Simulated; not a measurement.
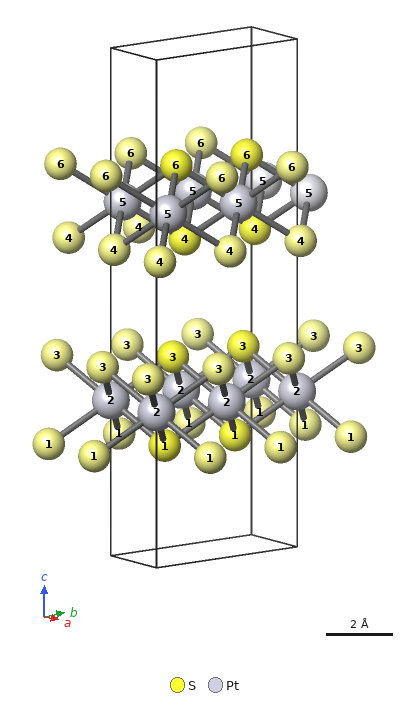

Figure 1. The starting structure (ball-and-stick view of the 1 × 2 repeat of the cell, with the vacuum cut short, seen slightly off an axis; neighbours outside the cell are drawn fainter; atoms are numbered from 1 in the order of the input). An atom can appear more than once, as a periodic image.

Geometry relaxation of PtS2 (part 1 of 2)

- system: PtS2 (slab, 6 atoms in the cell)
- method: DFT PBE+D3(BJ), scalar-relativistic, plane waves, PAW, no spin polarisation

The structure derives from an entry of the Crystallography Open Database. The input holds or restrains some coordinates. Forces given for the steps count only the free coordinates. Figures and captions count atoms from 1; the log counts them from 0 in places.

The input:
```yaml
crystal:
  lattice:
    - [3.5414392908, 0.0, 0.0]
    - [-1.7707196454, 3.0669763918, 0.0]
    - [0.0, 0.0, 22.4671527902]
  atoms:
    - { symbol: S, position: [0.6666666667, 0.3333333333, 0.2002924021] }
    - { symbol: Pt, position: [0.0, 0.0, 0.2555952714] }
    - { symbol: S, position: [0.3333333333, 0.6666666667, 0.3107155495] }
    - { symbol: S, position: [0.3333333333, 0.8333333333, 0.467918141] }
    - { symbol: Pt, position: [1.0, 1.1666666667, 0.5230393028] }
    - { symbol: S, position: [0.6666666667, 0.5, 0.578341172] }
basis:
  ecutwfc: 420
kpoints:
  mp_grid: { grid: [9, 9, 1] }
hamiltonian:
  xc: pbe
  dispersion: d3bj
scf:
  occupations: { method: gaussian, width: 0.05 }
output:
  forces: true
  eigenvalues: true
relax:
  adjacent_minimum: "off"
  f_tol: 0.003
  max_steps: 20
  constraints: [{ site: 0 }, { sites: [1, 2, 3, 4, 5], fix: xy }]
efield:
  axis: 3
  dipole_correction: true
  ramp_width: 0.04
```

Hardware: 1 thread of Intel Xeon (Sapphire Rapids), 32 GiB of memory available, shared host.

Run as:
```bash
dft run input.yaml --threads 1 --pin off --max-ram 3072MiB --backend cpu --events-out ev --progress --plain --runs-dir out
```

Output:
```
Engine: dft, x86_64-unknown-linux-gnu
Pseudopotentials: kind: paw
Pseudopotential: S, paw, valence charge 6, recommended cutoff 420 eV (normal), S.paw
Pseudopotential: Pt, paw, valence charge 18, recommended cutoff 420 eV (normal), Pt.paw
Functional definition: PBE
  parameter kappa = 0.804
  parameter beta = 0.06672455060314922
  exchange = pbe_x(kappa = kappa, mu = beta*pi^2/3)
  correlation = pbe_c(beta = beta)
Crystal: 6 atoms, lattice volume = 244.027 Å³
Basis set: ecut = 420 eV, 4713 PW (Γ), exchange–correlation on 48×48×320 points (8 copies of the dense FFT grid, shifted against one another)
Bands: 36, of which v1, the nominal top of the filled ones, is band 30 counted from 1 (29 counted from 0)
Symmetry: 1 space group operations
k-points: 41 of 81 (time reversal used)
Non-local potential: S, projectors of the file, l = 0: 2, l = 1: 2, l = 2: 2
Non-local potential: Pt, projectors of the file, l = 0: 3, l = 1: 2, l = 2: 2, l = 3: 1
PAW form: soft (Blöchl's): semilocal exchange-correlation on the pseudo side does not see the compensation charge
PAW one-centre angular grid: S, 110 points (default); XC on 64 Gauss nodes
PAW one-centre angular grid: Pt, 590 points (default); XC on 64 Gauss nodes
Initial density: superposition of atomic densities (neutral atoms: chi_scale 0, normalization atom), corrected by the library's trained network
Initial wavefunctions: pseudopotential atomic-orbital guess
Functional: x = pbe(κ = 0.804, μ = 0.2195149727645171), c = pbe(β = 0.06672455060314922)
SCF iter   1: F=—  HF=-28658.337787 eV  |F-HF|=—  |Δ(HF+E_count)|=         —  Δρ=1.92e-3  dr2=2.52e-2  ethr=1.77e-3  p=-0.000 e·Å  D=-1.53e-6 V/Å  ΔV_dip=0.00 eV  dr2_dipole=2.02e-8  V_vac-E_F(+/−)=5.46/5.46 eV  ⟨swp⟩=9.1  Hψ=7352  notcnv=0
efield: sawtooth ramp at fractional position 0.8693 (placed from the atoms, in the widest stretch of the axis that holds none; the zero of the levels goes with the place), width 0.0400; the density the first Hamiltonian is built on has a dipole p = -0.000 e·Å; the dipole correction subtracts the counter field D = -1.53e-6 V/Å, which shifts the + side's vacuum level by +0.00 eV against the − side's; the planar-averaged density in the ramp window peaks in size at 1.7e-5 e/Å³
preconditioner: auto → Resta (q_TF=auto, 2.159 Å⁻¹)  ε∞=4.5  [insulator: Δε(μ)=1.401 eV  Ē_g=8.458 eV  σ=0.050 eV  W_gap=1.00  n_scr=44 (ndim 8)  ℏωp=15.8 eV  f_vac=0.504  D(μ)=0.00/eV (n_scr^D=0)  ε∞_Penn≈4.5  vacuum switching on, ρ_ref=5.2e-3 e/Å³]
SCF iter   2: F=—  HF=-28658.338588 eV  |F-HF|=—  |Δ(HF+E_count)|=   8.01e-4  Δρ=1.31e-3  dr2=1.13e-2  ethr=4.19e-5  p=0.000 e·Å  D=1.87e-5 V/Å  ΔV_dip=-0.00 eV  dr2_dipole=4.41e-8  V_vac-E_F(+/−)=5.47/5.47 eV  ⟨swp⟩=2.7  Hψ=2827  notcnv=0  defer=61
SCF iter   3: F=—  HF=-28658.337982 eV  |F-HF|=—  |Δ(HF+E_count)|=   6.06e-4  Δρ=7.14e-4  dr2=2.15e-3  ethr=1.89e-5  p=-0.000 e·Å  D=-2.87e-6 V/Å  ΔV_dip=0.00 eV  dr2_dipole=3.33e-9  V_vac-E_F(+/−)=5.42/5.42 eV  ⟨swp⟩=2.0  Hψ=1567  notcnv=0  defer=61
SCF iter   4: F=—  HF=-28658.338133 eV  |F-HF|=—  |Δ(HF+E_count)|=   1.51e-4  Δρ=2.48e-4  dr2=3.21e-4  ethr=3.58e-6  p=0.000 e·Å  D=3.88e-6 V/Å  ΔV_dip=-0.00 eV  dr2_dipole=1.93e-9  V_vac-E_F(+/−)=5.39/5.39 eV  ⟨swp⟩=2.7  Hψ=2192  notcnv=0  defer=61
SCF iter   5: F=—  HF=-28658.338144 eV  |F-HF|=—  |Δ(HF+E_count)|=   1.13e-5  Δρ=9.74e-5  dr2=4.03e-5  ethr=5.34e-7  p=-0.000 e·Å  D=-3.16e-6 V/Å  ΔV_dip=0.00 eV  dr2_dipole=2.46e-9  V_vac-E_F(+/−)=5.37/5.37 eV  ⟨swp⟩=2.1  Hψ=2077  notcnv=0  defer=61
SCF iter   6: F=—  HF=-28658.338181 eV  |F-HF|=—  |Δ(HF+E_count)|=   3.69e-5  Δρ=4.76e-5  dr2=1.70e-5  ethr=6.72e-8  p=0.000 e·Å  D=1.06e-5 V/Å  ΔV_dip=-0.00 eV  dr2_dipole=1.85e-8  V_vac-E_F(+/−)=5.37/5.37 eV  ⟨swp⟩=2.0  Hψ=2248  notcnv=0  defer=61
SCF iter   7: F=—  HF=-28658.338180 eV  |F-HF|=—  |Δ(HF+E_count)|=   1.04e-6  Δρ=1.87e-5  dr2=1.88e-6  ethr=2.83e-8  p=-0.000 e·Å  D=-7.60e-6 V/Å  ΔV_dip=0.00 eV  dr2_dipole=1.20e-8  V_vac-E_F(+/−)=5.37/5.37 eV  ⟨swp⟩=2.1  Hψ=1956  notcnv=0  defer=61
SCF iter   8: F=—  HF=-28658.338180 eV  |F-HF|=—  |Δ(HF+E_count)|=   3.66e-7  Δρ=8.67e-6  dr2=9.05e-7  ethr=3.14e-9  p=0.000 e·Å  D=4.60e-5 V/Å  ΔV_dip=-0.00 eV  dr2_dipole=3.55e-7  V_vac-E_F(+/−)=5.36/5.37 eV  ⟨swp⟩=2.0  Hψ=2174  notcnv=0  defer=61
SCF iter   9: F=-28658.338180 eV  HF=-28658.338180 eV  |F-HF|=1.08e-8  |Δ(HF+E_count)|=   8.65e-8  Δρ=3.05e-6  dr2=4.37e-8  ethr=3.75e-10  p=-0.000 e·Å  D=-4.02e-6 V/Å  ΔV_dip=0.00 eV  dr2_dipole=4.25e-9  V_vac-E_F(+/−)=5.36/5.36 eV  ⟨swp⟩=10.5  Hψ=6876  notcnv=0
SCF 1 converged in 9 iterations: F = -28658.338180 eV  dr2 = 4.37e-8
  greatest PAW one-centre occupation: 1.000 electrons in one spin orbital (limit 2), on the Pt atom at site 4 (counted from 0), in its partial waves of l = 0
relax step   1: F+E_penalty+E_count = -28658.33818040 eV  Δ(F+E_penalty+E_count) = +0.000e0 eV  max|allowed force component| = 2.546e-2 eV/Å  Δτ_max = 0.0000 Å  (9 SCF iters, dr2 threshold 2.25e-7 eV, accepted)
Initial density: handed on by an earlier stage of this run
Initial wavefunctions: those handed on with the density
iter 1 solved again at ethr=1.59e-4 eV; its pass at ethr=3.10e-3 eV (dr2=9.55e-2 eV) is discarded
SCF iter   1: F=—  HF=-28658.344008 eV  |F-HF|=—  |Δ(HF+E_count)|=         —  Δρ=1.32e-2  dr2=9.33e-2  ethr=1.59e-4  p=-0.000 e·Å  D=-5.04e-6 V/Å  ΔV_dip=0.00 eV  dr2_dipole=2.40e-4  V_vac-E_F(+/−)=5.33/5.33 eV  ⟨swp⟩=2.0  Hψ=6105  notcnv=0  defer=82
efield: sawtooth ramp at fractional position 0.8693 (handed on by an earlier solve), width 0.0400; the density the first Hamiltonian is built on has a dipole p = -0.000 e·Å; the dipole correction subtracts the counter field D = -5.04e-6 V/Å, which shifts the + side's vacuum level by +0.00 eV against the − side's; the planar-averaged density in the ramp window peaks in size at 2.2e-6 e/Å³
preconditioner: auto → Resta (q_TF=auto, 2.159 Å⁻¹)  ε∞=4.5  [insulator: Δε(μ)=1.331 eV  Ē_g=8.448 eV  σ=0.050 eV  W_gap=1.00  n_scr=44 (ndim 8)  ℏωp=15.8 eV  f_vac=0.505  D(μ)=0.00/eV (n_scr^D=0)  ε∞_Penn≈4.5  vacuum switching on, ρ_ref=5.2e-3 e/Å³]
SCF iter   2: F=—  HF=-28658.339031 eV  |F-HF|=—  |Δ(HF+E_count)|=   4.98e-3  Δρ=6.94e-3  dr2=2.57e-2  ethr=1.55e-4  p=-0.003 e·Å  D=-2.14e-3 V/Å  ΔV_dip=0.05 eV  dr2_dipole=3.40e-4  V_vac-E_F(+/−)=5.39/5.34 eV  ⟨swp⟩=2.0  Hψ=1816  notcnv=0  defer=82
SCF iter   3: F=—  HF=-28658.343289 eV  |F-HF|=—  |Δ(HF+E_count)|=   4.26e-3  Δρ=1.76e-3  dr2=3.34e-2  ethr=4.28e-5  p=0.007 e·Å  D=5.08e-3 V/Å  ΔV_dip=-0.11 eV  dr2_dipole=3.75e-3  V_vac-E_F(+/−)=5.24/5.35 eV  ⟨swp⟩=2.0  Hψ=2335  notcnv=0  defer=82
SCF iter   4: F=—  HF=-28658.339929 eV  |F-HF|=—  |Δ(HF+E_count)|=   3.36e-3  Δρ=4.15e-4  dr2=7.12e-4  ethr=4.28e-5  p=-0.000 e·Å  D=-1.98e-4 V/Å  ΔV_dip=0.00 eV  dr2_dipole=6.13e-5  V_vac-E_F(+/−)=5.35/5.34 eV  ⟨swp⟩=2.1  Hψ=1729  notcnv=0  defer=82
SCF iter   5: F=—  HF=-28658.339901 eV  |F-HF|=—  |Δ(HF+E_count)|=   2.81e-5  Δρ=2.11e-4  dr2=1.67e-4  ethr=1.19e-6  p=0.001 e·Å  D=5.38e-4 V/Å  ΔV_dip=-0.01 eV  dr2_dipole=1.01e-5  V_vac-E_F(+/−)=5.33/5.35 eV  ⟨swp⟩=2.0  Hψ=2187  notcnv=0  defer=82
SCF iter   6: F=—  HF=-28658.339886 eV  |F-HF|=—  |Δ(HF+E_count)|=   1.46e-5  Δρ=4.89e-5  dr2=1.68e-5  ethr=2.79e-7  p=0.000 e·Å  D=2.43e-4 V/Å  ΔV_dip=-0.01 eV  dr2_dipole=2.95e-7  V_vac-E_F(+/−)=5.34/5.34 eV  ⟨swp⟩=2.0  Hψ=2129  notcnv=0  defer=82
SCF iter   7: F=—  HF=-28658.339987 eV  |F-HF|=—  |Δ(HF+E_count)|=   1.00e-4  Δρ=3.55e-5  dr2=1.38e-5  ethr=2.80e-8  p=0.000 e·Å  D=2.55e-4 V/Å  ΔV_dip=-0.01 eV  dr2_dipole=3.83e-6  V_vac-E_F(+/−)=5.34/5.34 eV  ⟨swp⟩=2.0  Hψ=2142  notcnv=0  defer=82
SCF iter   8: F=—  HF=-28658.339986 eV  |F-HF|=—  |Δ(HF+E_count)|=   6.22e-7  Δρ=1.47e-5  dr2=1.08e-6  ethr=2.30e-8  p=0.000 e·Å  D=4.03e-5 V/Å  ΔV_dip=-0.00 eV  dr2_dipole=1.16e-7  V_vac-E_F(+/−)=5.34/5.34 eV  ⟨swp⟩=2.1  Hψ=1635  notcnv=0  defer=82
SCF iter   9: F=—  HF=-28658.339986 eV  |F-HF|=—  |Δ(HF+E_count)|=   1.06e-7  Δρ=4.19e-6  dr2=5.08e-8  ethr=1.80e-9  p=0.000 e·Å  D=4.45e-5 V/Å  ΔV_dip=-0.00 eV  dr2_dipole=6.92e-12  V_vac-E_F(+/−)=5.34/5.34 eV  ⟨swp⟩=2.0  Hψ=2162  notcnv=0  defer=82
SCF iter  10: F=-28658.339986 eV  HF=-28658.339986 eV  |F-HF|=1.32e-8  |Δ(HF+E_count)|=   5.78e-8  Δρ=2.24e-6  dr2=1.87e-8  ethr=6.75e-11  p=0.000 e·Å  D=3.44e-5 V/Å  ΔV_dip=-0.00 eV  dr2_dipole=3.35e-11  V_vac-E_F(+/−)=5.34/5.34 eV  ⟨swp⟩=12.7  Hψ=7106  notcnv=0
SCF 2 converged in 10 iterations: F = -28658.339986 eV  dr2 = 1.87e-8
relax step   2: F+E_penalty+E_count = -28658.33998645 eV  Δ(F+E_penalty+E_count) = -1.806e-3 eV  max|allowed force component| = 4.760e-2 eV/Å  Δτ_max = 0.1196 Å  (10 SCF iters, dr2 threshold 4.05e-8 eV, accepted)
SCF iter   1: F=—  HF=-28658.340242 eV  |F-HF|=—  |Δ(HF+E_count)|=         —  Δρ=1.88e-3  dr2=1.88e-3  ethr=3.16e-5  p=0.000 e·Å  D=3.48e-5 V/Å  ΔV_dip=-0.00 eV  dr2_dipole=1.52e-6  V_vac-E_F(+/−)=5.34/5.34 eV  ⟨swp⟩=2.0  Hψ=3184  notcnv=0  defer=82
efield: sawtooth ramp at fractional position 0.8693 (handed on by an earlier solve), width 0.0400; the density the first Hamiltonian is built on has a dipole p = 0.000 e·Å; the dipole correction subtracts the counter field D = 3.48e-5 V/Å, which shifts the + side's vacuum level by -0.00 eV against the − side's; the planar-averaged density in the ramp window peaks in size at 2.4e-6 e/Å³
preconditioner: auto → Resta (q_TF=auto, 2.159 Å⁻¹)  ε∞=4.5  [insulator: Δε(μ)=1.348 eV  Ē_g=8.452 eV  σ=0.050 eV  W_gap=1.00  n_scr=44 (ndim 8)  ℏωp=15.8 eV  f_vac=0.506  D(μ)=0.00/eV (n_scr^D=0)  ε∞_Penn≈4.5  vacuum switching on, ρ_ref=5.2e-3 e/Å³]
SCF iter   2: F=—  HF=-28658.340095 eV  |F-HF|=—  |Δ(HF+E_count)|=   1.47e-4  Δρ=9.97e-4  dr2=5.32e-4  ethr=3.14e-6  p=0.000 e·Å  D=1.87e-4 V/Å  ΔV_dip=-0.00 eV  dr2_dipole=4.61e-6  V_vac-E_F(+/−)=5.34/5.34 eV  ⟨swp⟩=2.0  Hψ=2407  notcnv=0  defer=82
SCF iter   3: F=—  HF=-28658.340190 eV  |F-HF|=—  |Δ(HF+E_count)|=   9.52e-5  Δρ=2.63e-4  dr2=9.27e-4  ethr=8.87e-7  p=-0.001 e·Å  D=-6.07e-4 V/Å  ΔV_dip=0.01 eV  dr2_dipole=5.95e-5  V_vac-E_F(+/−)=5.36/5.34 eV  ⟨swp⟩=2.2  Hψ=2436  notcnv=0  defer=82
SCF iter   4: F=—  HF=-28658.340104 eV  |F-HF|=—  |Δ(HF+E_count)|=   8.68e-5  Δρ=5.23e-5  dr2=7.24e-6  ethr=8.87e-7  p=0.000 e·Å  D=8.53e-6 V/Å  ΔV_dip=-0.00 eV  dr2_dipole=3.31e-7  V_vac-E_F(+/−)=5.34/5.34 eV  ⟨swp⟩=2.0  Hψ=1678  notcnv=0  defer=82
SCF iter   5: F=—  HF=-28658.340200 eV  |F-HF|=—  |Δ(HF+E_count)|=   9.64e-5  Δρ=2.94e-5  dr2=3.22e-6  ethr=1.21e-8  p=-0.000 e·Å  D=-6.46e-5 V/Å  ΔV_dip=0.00 eV  dr2_dipole=1.52e-7  V_vac-E_F(+/−)=5.35/5.34 eV  ⟨swp⟩=2.1  Hψ=2298  notcnv=0  defer=82
SCF iter   6: F=—  HF=-28658.340200 eV  |F-HF|=—  |Δ(HF+E_count)|=   4.00e-7  Δρ=6.56e-6  dr2=1.61e-7  ethr=5.36e-9  p=-0.000 e·Å  D=-2.09e-5 V/Å  ΔV_dip=0.00 eV  dr2_dipole=1.34e-9  V_vac-E_F(+/−)=5.34/5.34 eV  ⟨swp⟩=2.0  Hψ=2025  notcnv=0  defer=82
SCF iter   7: F=—  HF=-28658.340200 eV  |F-HF|=—  |Δ(HF+E_count)|=   5.49e-8  Δρ=3.99e-6  dr2=1.43e-7  ethr=2.36e-10  p=-0.000 e·Å  D=-2.62e-5 V/Å  ΔV_dip=0.00 eV  dr2_dipole=6.14e-8  V_vac-E_F(+/−)=5.34/5.34 eV  ⟨swp⟩=11.7  Hψ=6760  notcnv=0
SCF iter   8: F=-28658.340200 eV  HF=-28658.340200 eV  |F-HF|=2.37e-8  |Δ(HF+E_count)|=   6.34e-9  Δρ=1.67e-6  dr2=3.18e-8  ethr=2.36e-10  p=0.000 e·Å  D=7.08e-6 V/Å  ΔV_dip=-0.00 eV  dr2_dipole=1.42e-9  V_vac-E_F(+/−)=5.34/5.34 eV  ⟨swp⟩=4.0  Hψ=4898  notcnv=0
SCF 3 converged in 8 iterations: F = -28658.340200 eV  dr2 = 3.18e-8
relax step   3: F+E_penalty+E_count = -28658.34019959 eV  Δ(F+E_penalty+E_count) = -2.131e-4 eV  max|allowed force component| = 7.374e-3 eV/Å  Δτ_max = 0.0178 Å  (8 SCF iters, dr2 threshold 1.42e-7 eV, accepted)
```

The PBE+D3(BJ) relaxation behind this (6 atoms in its input) took 77 s of wall time on one thread of Intel Xeon Platinum 8488C (Sapphire Rapids). The machine was shared, and the program was a development build.
